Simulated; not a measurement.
# BAs (F-43m): ε∞ across the axis, mean against strain, fitted and tested on a withheld row

System: BAs (F-43m), 1 B and 1 As in the cell. From the study “BAs (F-43m): modes against uniaxial strain along [001]”.

Method: DFT PBE, scalar-relativistic, plane waves, PAW; PAW set soft_1. Settings shared by all rows: cutoff 420 eV. Only the zone centre was solved, so an instability at another wavevector cannot show here.

Stress is positive in compression; energies are extrapolated to zero smearing, and E0 is that at rest; the edges not held and the atoms are relaxed in each cell.

Results; the value marked ? is withheld:

| strain (%) | ε∞ across the axis, mean |
| --- | --- |
| -4 | 10.1080 |
| -3 | 10.0290 |
| -2 | 9.9618 |
| -1 | 9.9050 |
| 0 | 9.8586 |
| 1 | 9.8219 |
| 2 | 9.7947 |
| 3 | 9.7770 |
| 4 | ? |

Fit the rows given and predict the ε∞ across the axis, mean at strain = 4 %.

**Law.** No simple law fixes how ε∞ follows the strain; it is smooth while the state stays the same, so a cubic is fitted. In symbols, ε∞ = c0 + c1 x + c2 x² + c3 x³, x in %.

**Fit.** Least squares on 8 rows gives c0 = 9.85848, c1 = -0.041442, c2 = 0.0049549 and c3 = -6.8182e-5.

| strain (%) | computed | fit | computed − fit |
| --- | --- | --- | --- |
| -4 | 10.1080 | 10.10789 | 0.00011 |
| -3 | 10.0290 | 10.02924 | -0.00024 |
| -2 | 9.9618 | 9.96173 | 0.00007 |
| -1 | 9.9050 | 9.90495 | 0.00005 |
| 0 | 9.8586 | 9.85848 | 0.00012 |
| 1 | 9.8219 | 9.82192 | -0.00002 |
| 2 | 9.7947 | 9.79487 | -0.00017 |
| 3 | 9.7770 | 9.77691 | 0.00009 |

At zero strain ε∞ changes by -0.42 % for each percent of strain.

**Prediction.** At strain = 4 % the law predicts 9.76763. The computed value is 9.7689, 0.00127 above the prediction (under 0.1 % of it). The row lies beyond the fitted rows, so this is an extrapolation. The miss is 10 times the rms residual of the fit, 0.00013.

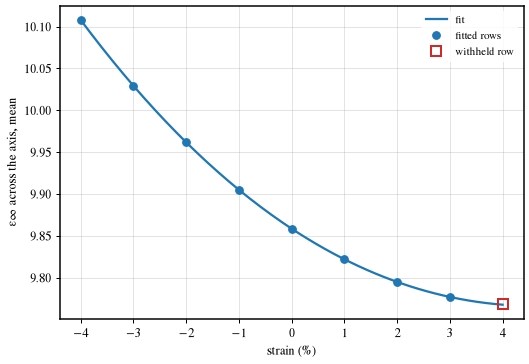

The rows, the fitted law and the withheld row.

Measured cost of this study's runs, whether or not they are used above (PBE, BAs, 2 atoms, cutoff 420 eV), all on 4 threads of Arm Neoverse V2, shared host:

| run | k-mesh | runs | wall time |
| --- | --- | --- | --- |
| cell relaxation | 10×10×10 | 1 | 2.1 s |
| cell relaxation | 12×12×12 | 9 | 2.5 to 5.8 s each |
| DFPT phonons | 12×12×12 | 9 | 19 to 69 s each |

[Hosts, paths, dates, database ids (printed as entryN), source tags and the programs' standing remarks are cut or masked in the printed files.]
